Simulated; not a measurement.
# HfS2 (P-3m1): modes against uniaxial strain along c, part 2 of 3

Aim: how do the optical modes of HfS2 (P-3m1) shift and split under this strain?

DFT PBE+D3(BJ), scalar-relativistic, plane waves, PAW; PAW set soft_1.

So far. Step 3 (Tight relaxation): The largest force component left is 0.064 meV/Å and the pressure is 0.000 GPa, within the tolerances set. The cell now holds 21.65 Å³/atom.

## (4) Modes at rest

The modes at rest are the reference of the series, and the response to a field gives the dielectric tensor and the Born charges.

input.yaml

```yaml
crystal:
  lattice:
    - [3.6056768434, 0.0, 0.0]
    - [-1.8028384217, 3.1226077443, 0.0]
    - [0.0, 0.0, 5.7681146342]
  atoms:
    - { symbol: S, position: [0.6666666667, 0.3333333333, 0.747481066] }
    - { symbol: S, position: [0.3333333333, 0.6666666667, 0.252518934] }
    - { symbol: Hf, position: [0.0, 0.0, 0.0] }
kpoints:
  mp_grid: { grid: [12, 12, 8] }
hamiltonian:
  xc: pbe
  dispersion: d3bj
  pseudopotentials: { kind: paw, paw: { folder: soft_1 } }
scf:
  occupations: { method: fixed }
output:
  eigenvalues: true
phonons:
  method: dfpt
  dielectric: true
  rigid_motions: translations
```

Launch:

```
> dft run input.yaml --threads 4 --pin off --max-ram 10240MiB --backend cpu --events-out ev --progress --plain --runs-dir out
```

Numbers of over 12 decimals in the logs are rounded to 6 here.

Output:

```text
[...]
Crystal: 3 atoms, lattice volume = 64.944 Å³
Basis set: ecut = 420 eV, 1243 PW (Γ), exchange–correlation on 50×50×80 points (8 copies of the dense FFT grid, shifted against one another)
Bands: 23, of which v1, the nominal top of the filled ones, is band 19 counted from 1 (18 counted from 0)
Symmetry: 12 space group operations
k-points: 320 of 1152 (irreducible under 2 space group operations, time reversal used)
[...]
SCF iter   1: F=—  HF=-17533.583567 eV  |F-HF|=—  |Δ(HF+E_count)|=         —  Δρ=6.16e-2  dr2=7.32e0  ethr=3.10e-3  ⟨swp⟩=4.7  Hψ=28997  notcnv=0  defer=593
[...]
SCF iter  12: F=-17532.007286 eV  HF=-17532.007286 eV  |F-HF|=3.64e-12  |Δ(HF+E_count)|=  2.69e-10  Δρ=2.73e-7  dr2=6.43e-11  ethr=1.00e-12  ⟨swp⟩=10.4  Hψ=55363  notcnv=0
SCF 1 converged in 12 iterations: F = -17532.007286 eV  dr2 = 6.43e-11
[...]
DFPT response loops at Γ: preconditioner auto → Resta (q_TF=auto, 2.495 Å⁻¹)  ε∞=8.4 (no band partly filled); β = 1.00, the filter's whole step (`scf.mixing.beta` (0.50) is not read by the response loops at its default; to damp them type it under 1.00, their step now; it binds the ground state too); Broyden in place of MSR1
── the response to a field inside a basis, on 12×12×8 k-points: an SCF that follows is theirs, and a resumed run solves both again ──
Bands: 20, of which v1, the nominal top of the filled ones, is band 19 counted from 1 (18 counted from 0)
k-points: 312 of 1152 (irreducible under 4 space group operations)
[...]
Eigensolver: Dense (312 Hₖ)
SCF iter   1: F=—  HF=-17532.002802 eV  |F-HF|=—  |Δ(HF+E_count)|=         —  Δρ=1.03e-4  dr2=1.17e-6  ethr=1.00e-1
[...]
SCF iter   4: F=-17532.002802 eV  HF=-17532.002802 eV  |F-HF|=3.31e-8  |Δ(HF+E_count)|=   2.04e-7  Δρ=1.51e-5  dr2=5.09e-8  ethr=5.97e-10
SCF 1 converged in 4 iterations: F = -17532.002802 eV  dr2 = 5.09e-8
[...]
SCF converged after 12 iterations
Free energy (F): -17532.007286 eV
[...]
Internal energy: -17532.007286 eV  (E = F + TS)
E sigma→0 (E₀):  -17532.007286 eV
Fermi energy:    9.065481 eV
[...]
--- Band table (eV; the first three rows and the last of 320) ---
  k-point 0: bands = [... 15 lower, 6.1583, 8.8887, 8.8887, 9.0655, 10.9168, 10.9168, 11.4680, 14.2227]
  k-point 1: bands = [... 15 lower, 6.1661, 8.7636, 8.8616, 8.8616, 10.9087, 10.9087, 11.5583, 14.2954]
  k-point 2: bands = [... 15 lower, 6.1854, 8.0829, 8.7975, 8.7975, 10.8887, 10.8887, 11.6883, 14.4801]
  k-point 319: bands = [... 15 lower, 6.2033, 6.5271, 7.0510, 7.5497, 11.4601, 11.6504, 13.0802, 14.3591]
--- Phonons (Γ-DFPT): 4 representative perturbations + reference, on 320 of 1152 k-points (Σ response iterations 15) ---
  k mesh reduced under 2 symmetry operations, with k and −k counted as one. Each operation leaves every solved perturbation unchanged. A smaller set is not considered because the run solves the response to a homogeneous field
  ASR residual: 1.052e-4 → 0.000e0 eV/Å²; symmetrization residual: 5.591e-5 eV/Å²
  pairwise dispersion correction: d3bj (s6 = 1.0, s8 = 0.7875, a1 = 0.4289, a2_bohr = 4.4407), with the weights of each atom's references fixed at the reference crystal's, and the forces and stress that the weights' published response gives there kept as a pressure on the atom's counted neighbours (hamiltonian.dispersion)
  ASR residual per site (eV/Å²): 5.17e-5 5.17e-5 1.05e-4
  Γ frequencies (cm⁻¹): 0.00 0.00 0.00 151.20 151.20 257.18 257.18 304.47 331.02
  ε∞ (high-frequency dielectric tensor):
       10.666651     0.000000     0.000000
        0.000000    10.666651     0.000000
        0.000000     0.000000     5.798400
  ε⁰ (static dielectric tensor: ions relaxed, cell fixed):
       42.174069     0.000000     0.000000
        0.000000    42.174069     0.000000
        0.000000     0.000000     6.487408
  ε⁰ − ε∞ (ionic part):
       31.507418     0.000000     0.000000
        0.000000    31.507418     0.000000
        0.000000     0.000000     0.689008
  softest optical mode at Γ: 151.20 cm⁻¹; the repairs (sum rule, projections) moved no ω² at Γ by more than (2.17 cm⁻¹)²
  Born effective charges Z* (e; rows j = field, columns β = displacement):
    site 0:
        -3.34829    0.00000   -0.00000
         0.00000   -3.34829   -0.00000
        -0.00000   -0.00000   -0.99710
    site 1:
        -3.34829    0.00000   -0.00000
         0.00000   -3.34829   -0.00000
        -0.00000   -0.00000   -0.99710
    site 2:
         6.69657    0.00000    0.00000
        -0.00000    6.69657    0.00000
         0.00000    0.00000    1.99420
  Z* charge neutrality: 3.234e-3 e pre-enforcement
  solved inside a basis spanned on kpoints, on 12×12×8 k-points, its susceptibility summed on 16×16×8: ε∞ is read to err by 4.1e-2, Z* by 4.8e-2 e (field_mesh: kpoints solves on kpoints); Z* is corrected for what the basis lacks
  optical modes at Γ without the LO–TO term, one row a degenerate level:
      ω (cm⁻¹)  modes    IR ((D/Å)²/amu)
        151.20      2            43.8633
        257.18      2             0.0000
        304.47      1             1.9449
        331.02      1             0.0000
  optical modes at Γ + LO–TO along q̂ = [1.0000, 0.0000, 0.0000]:
      ω (cm⁻¹)  modes    IR ((D/Å)²/amu)
        151.20      1            21.9316
        257.18      2             0.0000
        300.64      1            21.9316
        304.47      1             1.9449
        331.02      1             0.0000
  optical modes at Γ + LO–TO along q̂ = [0.0000, 1.0000, 0.0000]:
      ω (cm⁻¹)  modes    IR ((D/Å)²/amu)
        151.20      1            21.9316
        257.18      2             0.0000
        300.64      1            21.9316
        304.47      1             1.9449
        331.02      1             0.0000
  optical modes at Γ + LO–TO along q̂ = [0.0000, 0.0000, 1.0000]:
      ω (cm⁻¹)  modes    IR ((D/Å)²/amu)
        151.20      2            43.8633
        257.18      2             0.0000
        322.06      1             1.9449
        331.02      1             0.0000
```

The job ended after 2.1 min (4 threads of Arm Neoverse V2, shared host; peak memory 2 GiB; 8.2 min of CPU time).

In the SCF lines HF is the Harris–Foulkes energy and dr2 the Hartree energy of the density residual, in eV; the loop may stop once dr2 is under the threshold and the program's other checks hold. Hψ counts applications of the Hamiltonian.

Numbers from this step:

| Quantity | Value |
| --- | --- |
| sum-rule residual before enforcement | 1.05e-4 eV/Å² |
| miss of the charge sum rule | 0.003234 e |
| estimated error of the dielectric tensor | 0.04096 |
| estimated error of the Born charges | 0.04792 e |
| point group | -3m |
| highest optical mode at the zone centre (no LO-TO term) | 331.0 cm⁻¹ |
| lowest optical zone-centre mode | 151.2 cm⁻¹ |
| mean high-frequency dielectric constant | 9.044 |
| largest Born charge (third of the trace) | 5.129 e |
| mean static dielectric constant | 30.28 |
| top of the zone-centre spectrum with the field | 331.0 cm⁻¹ |

Without the LO-TO term. Patterns of degenerate modes are one choice out of their space. Modes at Γ, with each element's share of the kinetic energy:

| mode | frequency (cm⁻¹) | symmetry | S % | Hf % |
| --- | --- | --- | --- | --- |
| 1 | 0.0 | acoustic | 26 | 74 |
| 2 | 0.0 | acoustic | 26 | 74 |
| 3 | 0.0 | acoustic | 26 | 74 |
| 4 | 151.2 | Eu | 74 | 26 |
| 5 | 151.2 | Eu | 74 | 26 |
| 6 | 257.2 | Eg | 100 | 0 |
| 7 | 257.2 | Eg | 100 | 0 |
| 8 | 304.5 | A2u | 74 | 26 |
| 9 | 331.0 | A1g | 100 | 0 |

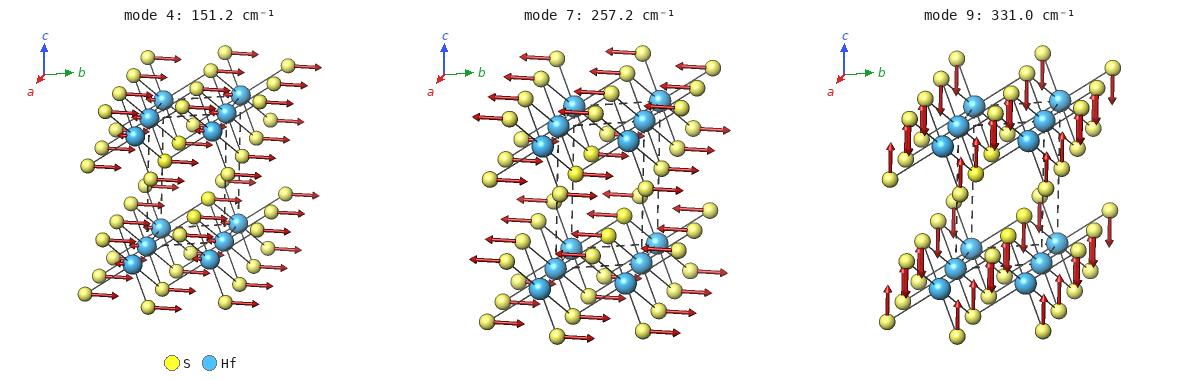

Displacement patterns of modes 4, 7 and 9 at Γ; arrows are exaggerated. 2×1×1 cells are drawn. Some periodic images of atoms are drawn too.

Optical modes at the zone centre, without and with the macroscopic field of the longitudinal modes; each column is sorted by frequency, so a row need not hold one and the same mode. Modes with and without the field, by row:

| rank among optical modes | no field (cm⁻¹) | q along (1, 0, 0) (cm⁻¹) | q along (0, 0, 1) (cm⁻¹) |
| --- | --- | --- | --- |
| 1 | 151.2 | 151.2 | 151.2 |
| 2 | 151.2 | 257.2 | 151.2 |
| 3 | 257.2 | 257.2 | 257.2 |
| 4 | 257.2 | 300.6 | 257.2 |
| 5 | 304.5 | 304.5 | 322.1 |
| 6 | 331 | 331 | 331 |

Born charge (rows field, columns displacement) (e), principal values of the symmetric part by kind of site:

| atom | atoms with these values | low | middle | high | mean |
| --- | --- | --- | --- | --- | --- |
| S1 | 2 | -3.35 | -3.35 | -1.00 | -2.56 |
| Hf3 | 1 | 1.99 | 6.70 | 6.70 | 5.13 |

In full for S1:

```
-3.35  0.00  0.00
 0.00 -3.35  0.00
 0.00  0.00 -1.00
```

High-frequency dielectric tensor:

```
10.67  0.00  0.00
 0.00 10.67  0.00
 0.00  0.00  5.80
```

Static dielectric tensor (ions relaxed, fixed cell):

```
42.17  0.00  0.00
 0.00 42.17  0.00
 0.00  0.00  6.49
```

Transverse modes. Lines of the infrared spectrum (strongest = 100):

| position (cm⁻¹) | label | relative intensity |
| --- | --- | --- |
| 151 | Eu | 100 |
| 257 | Eg | 0.0 |
| 304 | A2u | 4.4 |
| 331 | A1g | 0.0 |

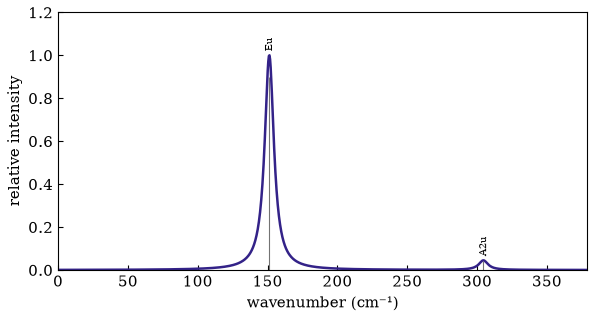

The infrared spectrum, broadened with Lorentzians of width 8 cm⁻¹; bars mark the lines.

Before it was imposed, the acoustic sum rule was missed by 1.1e-4 eV/Å² and the charge sum rule by 0.0032 e. Small misses are needed for a sound result but don't prove that mesh and cutoff are converged. The lowest optical mode is real, 151 cm⁻¹.

## (5) A member of the series: uniaxial strain of +4 % along c

The cell takes a uniaxial strain of +4 % along c. The strained length and the angles are held, while the rest of the cell and the atoms relax.

input.yaml, the sections that differ from step 4:

```yaml
crystal:
  lattice:
    - [3.6020655026, 0.0, 0.0]
    - [-1.8010327513, 3.1194802314, 0.0]
    - [0.0, 0.0, 5.9988392195]
  atoms:
    - { symbol: S, position: [0.6666666667, 0.3333333333, 0.7537497605] }
    - { symbol: S, position: [0.3333333333, 0.6666666667, 0.2462502395] }
    - { symbol: Hf, position: [0.0, 0.0, 0.0] }
scf:
  occupations: { method: gaussian, width: 0.02 }
output:
  forces: true
  stress: true
  eigenvalues: true
relax:
  adjacent_minimum: "off"
  f_tol: 0.001
  max_steps: 60
  cell: { stress_tol: 0.01, fix: [c, angles] }
# kpoints, hamiltonian: as in step 4
# phonons: removed
```

Output:

```text
[...]
k-point 319: bands = [... 15 lower, 5.7645, 5.9200, 7.3359, 7.3962, 9.3404, 12.4915, 12.6334, 14.0456]
--- Relaxed structure (4 steps of the walk, 3 accepted, 1 SCFs on fresh bases) ---
[...]
cell:  # Å, volume = 67.3822 Å³
    - [3.601419, 0, 0]
    - [-1.800710, 3.118921, 0]
    - [0, 0, 5.9988392195]
  atoms:
    - { symbol: S, position: [0.666667, 0.333333, 0.755880] }
    - { symbol: S, position: [0.333333, 0.666667, 0.244120] }
    - { symbol: Hf, position: [0, 0, 0] }
[key lines of the parts left out:]
SCF converged after 10 iterations
Free energy (F): -17531.996196 eV
Fermi energy:    8.835859 eV
P = ⅓ Tr σ = -0.4066 GPa (-4.066 kbar)
```

The job ended after 32 s (4 threads; peak memory 0.68 GiB).

Step by step:

| step | energy less that of the first step (eV) | largest force component (eV/Å) | pressure (GPa) | volume (Å³) |
| --- | --- | --- | --- | --- |
| 1 | 0.0000 | 0.1631 | -1.18 | 67.41 |
| 2 | 0.0024 | 0.2182 | 0.28 | 67.79 |
| 3 | -0.0021 | 0.0006 | -0.42 | 67.40 |
| 4 | -0.0021 | 0.0000 | -0.41 | 67.38 |
| 5* | -0.0021 | 0.0000 | -0.41 | 67.38 |

Relaxation steps marked * repeat the geometry before them on a plane-wave basis chosen anew for their cell, so energy and pressure can jump there. Relaxation step 2 was tried and not accepted.

| conventional cell, symmetrised | before | after | change |
| --- | --- | --- | --- |
| a (Å) | 3.602 | 3.601 | -0.0 % |
| b (Å) | 3.602 | 3.601 | -0.0 % |
| c (Å) | 5.999 | 5.999 | -0.0 % |
| volume (Å³/atom) | 22.47 | 22.46 | -0.0 % |

The atoms that moved most (Å, as changes of fractional coordinates times the final cell):

| atom | dx | dy | dz | length |
| --- | --- | --- | --- | --- |
| S1 | 0.000 | 0.000 | 0.013 | 0.013 |
| S2 | 0.000 | 0.000 | -0.013 | 0.013 |

The relaxed structure:

```cif
data_structure
_symmetry_space_group_name_H-M 'P 1'
_symmetry_Int_Tables_number 1
_cell_length_a 3.6014
_cell_length_b 3.6014
_cell_length_c 5.9988
_cell_angle_alpha 90.000
_cell_angle_beta 90.000
_cell_angle_gamma 120.000
_cell_volume 67.38
loop_
_atom_site_label
_atom_site_type_symbol
_atom_site_fract_x
_atom_site_fract_y
_atom_site_fract_z
_atom_site_occupancy
S1 S 0.66667 0.33333 0.75588 1
S2 S 0.33333 0.66667 0.24412 1
Hf3 Hf 0.00000 0.00000 0.00000 1
```

This step gave:

| Property | Result |
| --- | --- |
| pressure | -0.4066 GPa |
| gap on the k-mesh | 1.009 eV |
| volume per atom | 22.46 Å³ |

The largest force component left is 0.034 meV/Å.

## (6) Modes of this member: uniaxial strain of +4 % along c

The zone-centre modes follow for uniaxial strain of +4 % along c, with the response to a field.

input.yaml, the sections that differ from step 5:

```yaml
crystal:
  lattice:
    - [3.6014193746, 0.0, 0.0]
    - [-1.8007096873, 3.1189206681, 0.0]
    - [0.0, 0.0, 5.9988392195]
  atoms:
    - { symbol: S, position: [0.6666666675, 0.3333333325, 0.7558798685] }
    - { symbol: S, position: [0.3333333325, 0.6666666675, 0.2441201315] }
    - { symbol: Hf, position: [0.0, 0.0, 0.0] }
scf:
  occupations: { method: fixed }
output:
  eigenvalues: true
phonons:
  method: dfpt
  dielectric: true
  rigid_motions: translations
# kpoints, hamiltonian: as in step 5
# relax: removed
```

Output:

```text
[...]
Crystal: 3 atoms, lattice volume = 67.382 Å³
Basis set: ecut = 420 eV, 1293 PW (Γ), exchange–correlation on 50×50×90 points (8 copies of the dense FFT grid, shifted against one another)
Bands: 23, of which v1, the nominal top of the filled ones, is band 19 counted from 1 (18 counted from 0)
Symmetry: 12 space group operations
k-points: 320 of 1152 (irreducible under 2 space group operations, time reversal used)
[...]
SCF iter   1: F=—  HF=-17533.612435 eV  |F-HF|=—  |Δ(HF+E_count)|=         —  Δρ=6.07e-2  dr2=7.58e0  ethr=3.10e-3  ⟨swp⟩=4.8  Hψ=29061  notcnv=0  defer=593
[...]
SCF iter  12: F=-17531.996196 eV  HF=-17531.996196 eV  |F-HF|=2.91e-11  |Δ(HF+E_count)|=  6.04e-10  Δρ=3.04e-7  dr2=8.95e-11  ethr=1.00e-12  ⟨swp⟩=10.7  Hψ=55932  notcnv=0
SCF 1 converged in 12 iterations: F = -17531.996196 eV  dr2 = 8.95e-11
[...]
Bands: 20, of which v1, the nominal top of the filled ones, is band 19 counted from 1 (18 counted from 0)
k-points: 312 of 1152 (irreducible under 4 space group operations)
[...]
Eigensolver: Dense (312 Hₖ)
SCF iter   1: F=—  HF=-17531.991624 eV  |F-HF|=—  |Δ(HF+E_count)|=         —  Δρ=1.02e-4  dr2=1.19e-6  ethr=1.00e-1
[...]
SCF iter   4: F=-17531.991624 eV  HF=-17531.991624 eV  |F-HF|=3.65e-8  |Δ(HF+E_count)|=   2.19e-7  Δρ=1.48e-5  dr2=5.00e-8  ethr=5.74e-10
SCF 1 converged in 4 iterations: F = -17531.991624 eV  dr2 = 5.00e-8
[...]
SCF converged after 12 iterations
Free energy (F): -17531.996196 eV
[...]
Internal energy: -17531.996196 eV  (E = F + TS)
E sigma→0 (E₀):  -17531.996196 eV
Fermi energy:    8.331469 eV
[...]
--- Band table (eV; the first three rows and the last of 320) ---
  k-point 0: bands = [... 15 lower, 5.6564, 8.2716, 8.3315, 8.3315, 10.3614, 10.3614, 10.8688, 13.7439]
  k-point 1: bands = [... 15 lower, 5.6613, 8.0158, 8.3145, 8.3145, 10.3562, 10.3562, 10.9584, 13.7947]
  k-point 2: bands = [... 15 lower, 5.6732, 7.4340, 8.2738, 8.2738, 10.3437, 10.3437, 11.1018, 13.9219]
  k-point 319: bands = [... 15 lower, 5.6415, 6.0189, 6.3958, 6.9724, 10.9099, 11.0973, 12.5400, 13.7461]
[...]
ASR residual: 1.632e-4 → 0.000e0 eV/Å²; symmetrization residual: 7.428e-5 eV/Å²
[...]
ASR residual per site (eV/Å²): 7.18e-5 7.18e-5 1.63e-4
  Γ frequencies (cm⁻¹): 0.00 0.00 0.00 147.65 147.65 253.89 253.89 306.26 326.53
  ε∞ (high-frequency dielectric tensor):
       10.307038    -0.000000     0.000000
       -0.000000    10.307038     0.000000
        0.000000     0.000000     5.071338
  ε⁰ (static dielectric tensor: ions relaxed, cell fixed):
       42.313699     0.000000     0.000000
        0.000000    42.313699    -0.000000
        0.000000    -0.000000     5.621125
  ε⁰ − ε∞ (ionic part):
       32.006661     0.000000     0.000000
        0.000000    32.006661    -0.000000
        0.000000    -0.000000     0.549787
[...]
Born effective charges Z* (e; rows j = field, columns β = displacement):
    site 0:
        -3.35678    0.00000   -0.00000
         0.00000   -3.35678   -0.00000
        -0.00000    0.00000   -0.91256
    site 1:
        -3.35678    0.00000   -0.00000
         0.00000   -3.35678   -0.00000
        -0.00000    0.00000   -0.91256
    site 2:
         6.71356   -0.00000    0.00000
        -0.00000    6.71356    0.00000
         0.00000   -0.00000    1.82512
  Z* charge neutrality: 3.775e-3 e pre-enforcement
[...]
optical modes at Γ without the LO–TO term, one row a degenerate level:
      ω (cm⁻¹)  modes    IR ((D/Å)²/amu)
        147.65      2            44.0861
        253.89      2             0.0000
        306.26      1             1.6291
        326.53      1             0.0000
  optical modes at Γ + LO–TO along q̂ = [1.0000, 0.0000, 0.0000]:
      ω (cm⁻¹)  modes    IR ((D/Å)²/amu)
        147.65      1            22.0430
        253.89      2             0.0000
        299.16      1            22.0430
        306.26      1             1.6291
        326.53      1             0.0000
  optical modes at Γ + LO–TO along q̂ = [0.0000, 1.0000, 0.0000]:
      ω (cm⁻¹)  modes    IR ((D/Å)²/amu)
        147.65      1            22.0430
        253.89      2             0.0000
        299.16      1            22.0430
        306.26      1             1.6291
        326.53      1             0.0000
  optical modes at Γ + LO–TO along q̂ = [0.0000, 0.0000, 1.0000]:
      ω (cm⁻¹)  modes    IR ((D/Å)²/amu)
        147.65      2            44.0861
        253.89      2             0.0000
        322.43      1             1.6291
        326.53      1             0.0000
```

It took 2.2 min on 4 threads; peak memory 2 GiB; 8.6 min of CPU time.

Numbers from this step:

* sum-rule residual before enforcement: 1.63e-4 eV/Å²
* miss of the charge sum rule: 0.003775 e
* estimated error of the dielectric tensor: 0.03911
* estimated error of the Born charges: 0.04967 e
* highest optical mode at the zone centre (no LO-TO term): 326.5 cm⁻¹
* lowest optical zone-centre mode: 147.7 cm⁻¹
* mean high-frequency dielectric constant: 8.562
* largest Born charge (third of the trace): 5.084 e
* mean static dielectric constant: 30.08
* top of the zone-centre spectrum with the field: 326.5 cm⁻¹

Without the LO-TO term. Patterns of degenerate modes are one choice out of their space. Modes at Γ, with each element's share of the kinetic energy:

| mode | frequency (cm⁻¹) | symmetry | S % | Hf % |
| --- | --- | --- | --- | --- |
| 1 | 0.0 | acoustic | 26 | 74 |
| 2 | 0.0 | acoustic | 26 | 74 |
| 3 | 0.0 | acoustic | 26 | 74 |
| 4 | 147.7 | Eu | 74 | 26 |
| 5 | 147.7 | Eu | 74 | 26 |
| 6 | 253.9 | Eg | 100 | 0 |
| 7 | 253.9 | Eg | 100 | 0 |
| 8 | 306.3 | A2u | 74 | 26 |
| 9 | 326.5 | A1g | 100 | 0 |

Transverse modes. Lines of the infrared spectrum (strongest = 100):

| position (cm⁻¹) | label | relative intensity |
| --- | --- | --- |
| 148 | Eu | 100 |
| 254 | Eg | 0.0 |
| 306 | A2u | 3.7 |
| 326 | A1g | 0.0 |

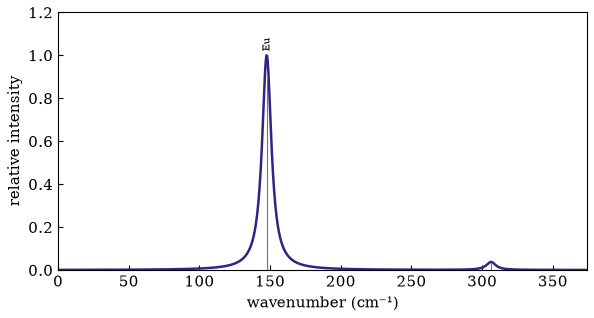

The infrared spectrum, broadened with Lorentzians of width 8 cm⁻¹; bars mark the lines.

Without the LO-TO term the lowest optical mode is real, 148 cm⁻¹, and the highest lies at 326.5 cm⁻¹.

For the mean high-frequency dielectric constant, step 4 gave 9.04; this run, with strain 4 %, gives 8.56 (-5 %).

[end of part 2 of 3]

[Logs are printed without paths, hosts, clocks, repeated set-up lines and the standing remarks that a program may print on its own settings, such as how far it seeks lower states.]

[Hosts, paths, dates, database ids (printed as entryN), source tags and the programs' standing remarks are cut or masked in the printed files.]
